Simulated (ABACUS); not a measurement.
## Band-structure run, with input and output: K

- system: K (1 atom in the cell)
- method: Kohn-Sham DFT of a periodic cell, r2SCAN, SG15 ONCV 1.2 PBE, no spin polarisation (ABACUS 3.10.1)

The structure derives from a Materials Project entry. It belongs to a series of runs on one base structure; here: bands on the converged density.

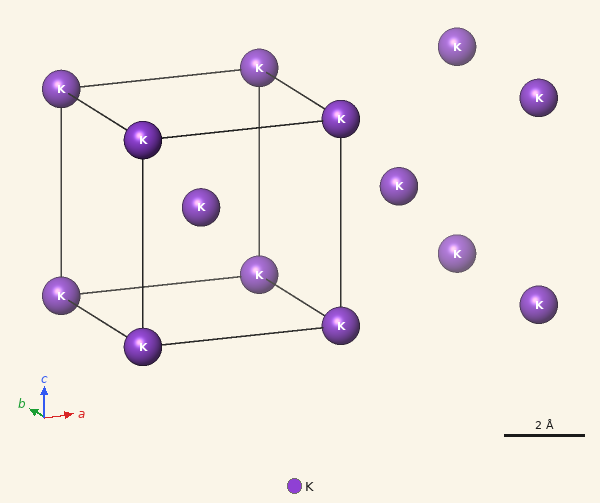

**Figure 1.** The structure as given in the input (ball-and-stick view of the cell 2 times as large as that of the calculation, set on its symmetry axes, repeated 2 × 1 × 1, seen slightly off an axis).

## The input
```
INPUT_PARAMETERS
suffix              K
calculation         nscf
basis_type          lcao
pseudo_dir          ./
orbital_dir         ./
symmetry            -1
dft_functional      MGGA_X_R2SCAN+MGGA_C_R2SCAN
ecutwfc             100.0
pseudo_rcut         10
nspin               1
nbands              14
ks_solver           genelpa
smearing_method     fd
smearing_sigma      0.00367493
scf_thr             1e-07
scf_nmax            100
mixing_type         broyden
mixing_beta         0.7
mixing_tau          1
init_chg            file
out_band            1
```

## File STRU
```
ATOMIC_SPECIES
K 39.0983 K_ONCV_PBE-1.2.upf

NUMERICAL_ORBITAL
K_confined-atom_10au_3s2p1d.orb

LATTICE_CONSTANT
1.8897261246

LATTICE_VECTORS
-2.6975585167 2.6975585167 2.6975585167
2.6975585167 -2.6975585167 2.6975585167
2.6975585167 2.6975585167 -2.6975585167

ATOMIC_POSITIONS
Direct

K
0.0
1
0.0000000000 0.0000000000 0.0000000000 1 1 1
```

## File KPT
```
K_POINTS
8
Line
0.00000000 0.00000000 0.00000000 10 // G
0.50000000 -0.50000000 0.50000000 10 // H
0.00000000 0.00000000 0.50000000 10 // N
0.00000000 0.00000000 0.00000000 10 // G
0.25000000 0.25000000 0.25000000 10 // P
0.50000000 -0.50000000 0.50000000 1 // H
0.25000000 0.25000000 0.25000000 10 // P
0.00000000 0.00000000 0.50000000 1 // N
```

Command:
```bash
OMP_NUM_THREADS=1 mpirun -np 4 abacus > log
```

## Log
```
ABACUS v3.10.1

               Atomic-orbital Based Ab-initio Computation at UStc

 ------------------------------------------------------------------------------------

 READING GENERAL INFORMATION
                           global_out_dir = OUT.K/
                           global_in_card = INPUT
                               pseudo_dir = ./
                              orbital_dir = ./
                                    DSIZE = 4
                                    GSIZE = 1

 READING UNITCELL INFORMATION
                                    ntype = 1
                  lattice constant (Bohr) = 1.88973
              lattice constant (Angstrom) = 1

 READING ATOM TYPE 1
                               atom label = K
                      L=0, number of zeta = 3
                      L=1, number of zeta = 2
                      L=2, number of zeta = 1
             number of atom for this type = 1

                        TOTAL ATOM NUMBER = 1
DIRECT COORDINATES
    atom                   x                   y                   z     mag                  vx                  vy                  vz
taud_K1            0.0000000000        0.0000000000        0.0000000000  0.0000        0.0000000000        0.0000000000        0.0000000000

                          Volume (Bohr^3) = 529.87
                             Volume (A^3) = 78.5185

 Lattice vectors: (Cartesian coordinate: in unit of a_0)
             -2.69756            +2.69756            +2.69756
             +2.69756            -2.69756            +2.69756
             +2.69756            +2.69756            -2.69756
 Reciprocal vectors: (Cartesian coordinate: in unit of 2 pi/a_0)
                   +0           +0.185353           +0.185353
            +0.185353                  +0           +0.185353
            +0.185353           +0.185353                  +0
 The esolver type has been set to : ksdft_lcao

                PAO radial cut off (Bohr) = 10

 Read in pseudopotential file is K_ONCV_PBE-1.2.upf
                     pseudopotential type = NC
          exchange-correlation functional = PBE
                 nonlocal core correction = 0
                        valence electrons = 9
                                     lmax = 2
                           number of zeta = 0
                     number of projectors = 6
                           L of projector = 0
                           L of projector = 0
                           L of projector = 1
                           L of projector = 1
                           L of projector = 2
                           L of projector = 2
 XC functional updated to : MGGA_X_R2SCAN+MGGA_C_R2SCAN
          exchange-correlation functional = MGGA_X_R2SCAN+MGGA_C_R2SCAN
     initial pseudo atomic orbital number = 0

 SETUP THE ELECTRONS NUMBER
             electron number of element K = 9
       total electron number of element K = 9
            AUTOSET number of electrons:  = 9
                           occupied bands = 5
                                   NLOCAL = 14
                                   NBANDS = 14
                                   NBANDS = 14
                                   NLOCAL = 14

%%%%%%%%%%%%%%%%%%%%%%%%%%%%%%%%%%%%%%%%%%%%%%%%%%%%%%%%%%%%%%%%%%%%%%%%%%%%%%%%%%%%%%%%%%%%%%%%%%%%%%%%%%
 Warning: the number of valence electrons in pseudopotential > 1 for K: [Ar] 4s1
 Pseudopotentials with additional electrons can yield (more) accurate outcomes, but may be less efficient.
 If you're confident that your chosen pseudopotential is appropriate, you can safely ignore this warning.
%%%%%%%%%%%%%%%%%%%%%%%%%%%%%%%%%%%%%%%%%%%%%%%%%%%%%%%%%%%%%%%%%%%%%%%%%%%%%%%%%%%%%%%%%%%%%%%%%%%%%%%%%%

 SETUP THE PLANE WAVE BASIS
 energy cutoff for charge/potential (unit:Ry) = 400
            fft grid for charge/potential = [ 60, 60, 60 ]
                        fft grid division = [ 3, 3, 3 ]
        big fft grid for charge/potential = [ 20, 20, 20 ]
                                     nbxx = 2000
                                     nrxx = 54000

 SETUP PLANE WAVES FOR CHARGE/POTENTIAL
                    number of plane waves = 71521
                         number of sticks = 2337

 PARALLEL PW FOR CHARGE/POTENTIAL
     PROC   COLUMNS(POT)             PW
        1            584          17880
        2            584          17880
        3            584          17880
        4            585          17881
 --------------- sum -------------------
        4           2337          71521
                            number of |g| = 480
                                  max |g| = 36.0734
                                  min |g| = 0.0687113

----------- Double Check Mixing Parameters Begin ------------
mixing_type: broyden
mixing_beta: 0.7
mixing_gg0: 1
mixing_gg0_min: 0.1
mixing_ndim: 8
----------- Double Check Mixing Parameters End ------------

 SETUP K-POINTS
                                    nspin = 1
                                   nkstot = 62
K-POINTS DIRECT COORDINATES
 KPOINTS    DIRECT_X    DIRECT_Y    DIRECT_Z  WEIGHT
       1  0.00000000  0.00000000  0.00000000  1.0000
       2  0.05000000 -0.05000000  0.05000000  1.0000
       3  0.10000000 -0.10000000  0.10000000  1.0000
       4  0.15000000 -0.15000000  0.15000000  1.0000
       5  0.20000000 -0.20000000  0.20000000  1.0000
       6  0.25000000 -0.25000000  0.25000000  1.0000
       7  0.30000000 -0.30000000  0.30000000  1.0000
       8  0.35000000 -0.35000000  0.35000000  1.0000
       9  0.40000000 -0.40000000  0.40000000  1.0000
      10  0.45000000 -0.45000000  0.45000000  1.0000
      11  0.50000000 -0.50000000  0.50000000  1.0000
      12  0.45000000 -0.45000000  0.50000000  1.0000
      13  0.40000000 -0.40000000  0.50000000  1.0000
      14  0.35000000 -0.35000000  0.50000000  1.0000
      15  0.30000000 -0.30000000  0.50000000  1.0000
      16  0.25000000 -0.25000000  0.50000000  1.0000
      17  0.20000000 -0.20000000  0.50000000  1.0000
      18  0.15000000 -0.15000000  0.50000000  1.0000
      19  0.10000000 -0.10000000  0.50000000  1.0000
      20  0.05000000 -0.05000000  0.50000000  1.0000
      21  0.00000000  0.00000000  0.50000000  1.0000
      22  0.00000000  0.00000000  0.45000000  1.0000
      23  0.00000000  0.00000000  0.40000000  1.0000
      24  0.00000000  0.00000000  0.35000000  1.0000
      25  0.00000000  0.00000000  0.30000000  1.0000
      26  0.00000000  0.00000000  0.25000000  1.0000
      27  0.00000000  0.00000000  0.20000000  1.0000
      28  0.00000000  0.00000000  0.15000000  1.0000
      29  0.00000000  0.00000000  0.10000000  1.0000
      30  0.00000000  0.00000000  0.05000000  1.0000
[... 32 further k points ...]

           k-point number in this process = 62
       minimum distributed K point number = 62

[... K-POINTS CARTESIAN COORDINATES: 62 rows ...]

[... K-POINTS DIRECT COORDINATES: 62 rows ...]

 SETUP PLANE WAVES FOR WAVE FUNCTIONS
     energy cutoff for wavefunc (unit:Ry) = 100
              fft grid for wave functions = [ 60, 60, 60 ]
                    number of plane waves = 10761
                         number of sticks = 657

 PARALLEL PW FOR WAVE FUNCTIONS
     PROC   COLUMNS(POT)             PW
        1            164           2690
        2            164           2690
        3            165           2691
        4            164           2690
 --------------- sum -------------------
        4            657          10761

 SET NONLOCAL PSEUDOPOTENTIAL PROJECTORS
 max number of nonlocal projetors among all species is 6

 -------------------------------------------
 NONSELF-CONSISTENT
 -------------------------------------------

 SETUP SEARCHING RADIUS FOR PROGRAM TO SEARCH ADJACENT ATOMS
                  longest orb rcut (Bohr) = 10
   longest nonlocal projector rcut (Bohr) = 2.4
                     search radius (Bohr) = 24.8
              searching radius is (Bohr)) = 24.8
         searching radius unit is (Bohr)) = 1.89
                         PeriodicBoundary = 1
                        Radius(unit:lat0) = 13.1
                                   glayer = [ 5, 5, 5 ]
                             glayer_minus = [ 4, 4, 4 ]

Find the coordinate range of the input atom(unit:lat0).
                                  min_tau = [ -32.4, -32.4, -32.4 ]
                                  max_tau = [ 32.4, 32.4, 32.4 ]
                                BoxNumber = [ 9, 9, 9 ]

 SETUP EXTENDED REAL SPACE GRID FOR GRID INTEGRATION
                          real space grid = [ 60, 60, 60 ]
                 big cell numbers in grid = [ 20, 20, 20 ]
             meshcell numbers in big cell = [ 3, 3, 3 ]
                        extended fft grid = [ 28, 28, 28 ]
                dimension of extened grid = [ 77, 77, 77 ]
                            UnitCellTotal = 125
              Atom number in sub-FFT-grid = 1
    Local orbitals number in sub-FFT-grid = 14
                                ParaV.nnr = 3185
                                 init_chg = file
 try to read charge from file
 Read in the charge density: OUT.K//K-CHARGE-DENSITY.restart
 try to read kinetic energy density from file
 Read in the kinetic energy density: OUT.K//K-TAU-DENSITY.restart

 LCAO ALGORITHM --------------- ION=   1  ELEC=   1--------------------------------
[... levels at 62 k points of this process ...]

 Density error is 0.00000000000
----------------------------------------------------------
     Energy           Rydberg                 eV
----------------------------------------------------------
 E_KohnSham     -56.8828429935       -773.9307831509
 E_KS(sigma->0) -56.8826476988       -773.9281260299
 E_Harris       -56.8828429935       -773.9307831509
 E_band         -11.1978231518       -152.3542000603
 E_one_elec     -39.1635044502       -532.8468141714
 E_Hartree      19.8148624428        269.5950343084
 E_xc           -8.6206745047        -117.2902938671
 E_Ewald        -28.9131358919       -393.3833951787
 E_entropy(-TS) -0.0003905894        -0.0053142421
 E_descf        0.0000000000         0.0000000000
 E_exx          0.0000000000         0.0000000000
 E_Fermi        0.1766130997         2.4029444967
----------------------------------------------------------

 charge density convergence is achieved
 final etot is -773.93078315 eV
 EFERMI = 2.4029444967 eV

 STATE ENERGY(eV) AND OCCUPATIONS    NSPIN == 1
 1/62 kpoint (Cartesian) = 0.0000 0.0000 0.0000 (2204 pws)
       1       -32.2146      0.0322581
       2       -14.7475      0.0322581
       3       -14.7475      0.0322581
       4       -14.7475      0.0322581
       5      -0.657865      0.0322581
       6        7.45451    4.27842e-46
       7        7.45451    4.27842e-46
       8        7.45451    4.27842e-46
       9        8.22936    7.96171e-53
      10        8.22936    7.96171e-53
      11        16.0709        0.00000
      12        18.9488        0.00000
      13        18.9488        0.00000
      14        18.9488        0.00000

 2/62 kpoint (Cartesian) = 0.0000 0.018535 0.0000 (2212 pws)
       1       -32.2144      0.0322581
       2       -14.7494      0.0322581
       3       -14.7484      0.0322581
       4       -14.7484      0.0322581
       5      -0.593934      0.0322581
       6        7.45859    3.94336e-46
       7        7.45859    3.94336e-46
       8        7.48387    2.37814e-46
       9        8.19073    1.72419e-52
      10        8.24558    5.75620e-53
      11        14.9053        0.00000
      12        18.8723        0.00000
      13        18.8723        0.00000
      14        20.1691        0.00000

 3/62 kpoint (Cartesian) = 0.0000 0.037071 0.0000 (2229 pws)
       1       -32.2140      0.0322581
       2       -14.7545      0.0322581
       3       -14.7511      0.0322581
       4       -14.7511      0.0322581
       5      -0.403759      0.0322581
       6        7.47580    2.79461e-46
       7        7.47580    2.79461e-46
       8        7.56945    4.29484e-47
       9        8.07877    1.61820e-51
      10        8.27961    2.91434e-53
      11        13.2473        0.00000
      12        18.6474        0.00000
      13        18.6474        0.00000
      14        21.9302        0.00000

 4/62 kpoint (Cartesian) = 0.0000 0.055606 0.0000 (2230 pws)
       1       -32.2133      0.0322581
       2       -14.7616      0.0322581
       3       -14.7553      0.0322581
       4       -14.7553      0.0322581
       5     -0.0915971      0.0322581
       6        7.51923    1.17256e-46
       7        7.51923    1.17256e-46
       8        7.70380    2.92409e-48
       9        7.90492    5.23641e-50
      10        8.28574    2.57831e-53
      11        11.9250    6.32338e-85
      12        18.2871        0.00000
      13        18.2871        0.00000
      14        23.3096        0.00000

 5/62 kpoint (Cartesian) = 0.0000 0.074141 0.0000 (2232 pws)
       1       -32.2125      0.0322581
       2       -14.7694      0.0322581
       3       -14.7607      0.0322581
       4       -14.7607      0.0322581
       5       0.337816      0.0322581
       6        7.60507    2.10651e-47
       7        7.60507    2.10651e-47
       8        7.68689    4.10067e-48
       9        7.87494    9.53869e-50
      10        8.19535    1.57182e-52
      11        11.0363    3.31138e-77
      12        17.8126        0.00000
      13        17.8126        0.00000
      14        24.2006        0.00000

 6/62 kpoint (Cartesian) = 0.0000 0.092676 0.0000 (2249 pws)
       1       -32.2117      0.0322581
       2       -14.7764      0.0322581
       3       -14.7668      0.0322581
       4       -14.7668      0.0322581
       5       0.884184      0.0322581
       6        7.44669    5.00309e-46
       7        7.74616    1.25339e-48
       8        7.74616    1.25339e-48
       9        7.97815    1.21073e-50
      10        8.06706    2.04539e-51
      11        10.5229    9.54652e-73
      12        17.2531        0.00000
      13        17.2531        0.00000
      14        24.7004        0.00000

[... levels at 56 further k points ...]

 --------------------------------------------
 !FINAL_ETOT_IS -773.9307831509287 eV
 --------------------------------------------

 Output bands in file: OUT.K/BANDS_1.dat
```

## Standard output
```
ABACUS v3.10.1

               Atomic-orbital Based Ab-initio Computation at UStc

 dft_functional readin is: MGGA_X_R2SCAN+MGGA_C_R2SCAN
 dft_functional in pseudopot file is: PBE
 Please make sure this is what you need

%%%%%%%%%%%%%%%%%%%%%%%%%%%%%%%%%%%%%%%%%%%%%%%%%%%%%%%%%%%%%%%%%%%%%%%%%%%%%%%%%%%%%%%%%%%%%%%%%%%%%%%%%
 Warning: the number of valence electrons in pseudopotential > 1 for K: [Ar] 4s1
 Pseudopotentials with additional electrons can yield (more) accurate outcomes, but may be less efficient.
 If you're confident that your chosen pseudopotential is appropriate, you can safely ignore this warning.
%%%%%%%%%%%%%%%%%%%%%%%%%%%%%%%%%%%%%%%%%%%%%%%%%%%%%%%%%%%%%%%%%%%%%%%%%%%%%%%%%%%%%%%%%%%%%%%%%%%%%%%%%

 UNIFORM GRID DIM        : 60 * 60 * 60
 UNIFORM GRID DIM(BIG)   : 20 * 20 * 20
func,idMGGA_X_R2SCAN 497
func,idMGGA_C_R2SCAN 498
 ---------------------------------------------------------
 ---------------------------------------------------------
 SPIN    KPOINTS         PROCESSORS  THREADS     NBASE
 1       62              4           4           14
 ---------------------------------------------------------
 Use Systematically Improvable Atomic bases
 ---------------------------------------------------------
 ELEMENT ORBITALS        NBASE       NATOM       XC
 K       3s2p1d-10au     14          1
 ---------------------------------------------------------
 Initial plane wave basis and FFT box
 ---------------------------------------------------------
 -------------------------------------------
 NONSELF-CONSISTENT :
 -------------------------------------------
 START CHARGE      : file
 ITER       ETOT/eV          EDIFF/eV         DRHO         DKIN     TIME/s
 GE1     -7.73930783e+02   0.00000000e+00   0.0000e+00   0.0000e+00   0.44
```

## Results in brief

| quantity | value |
| --- | --- |
| outcome | converged |
| space group (tolerance 0.01 Å) | Im-3m (229) |
| electrons treated | 9 |
| Fermi energy of the self-consistent step | 1.915 eV |
| hardware | 4 threads of Intel Xeon (Granite Rapids), 16 GiB of memory available, shared host |
| wall time | 0.9 s (CPU time 3.2 s) |
| peak memory | 0.44 GiB |

Points of doubt noted for this run: home made orbitals.
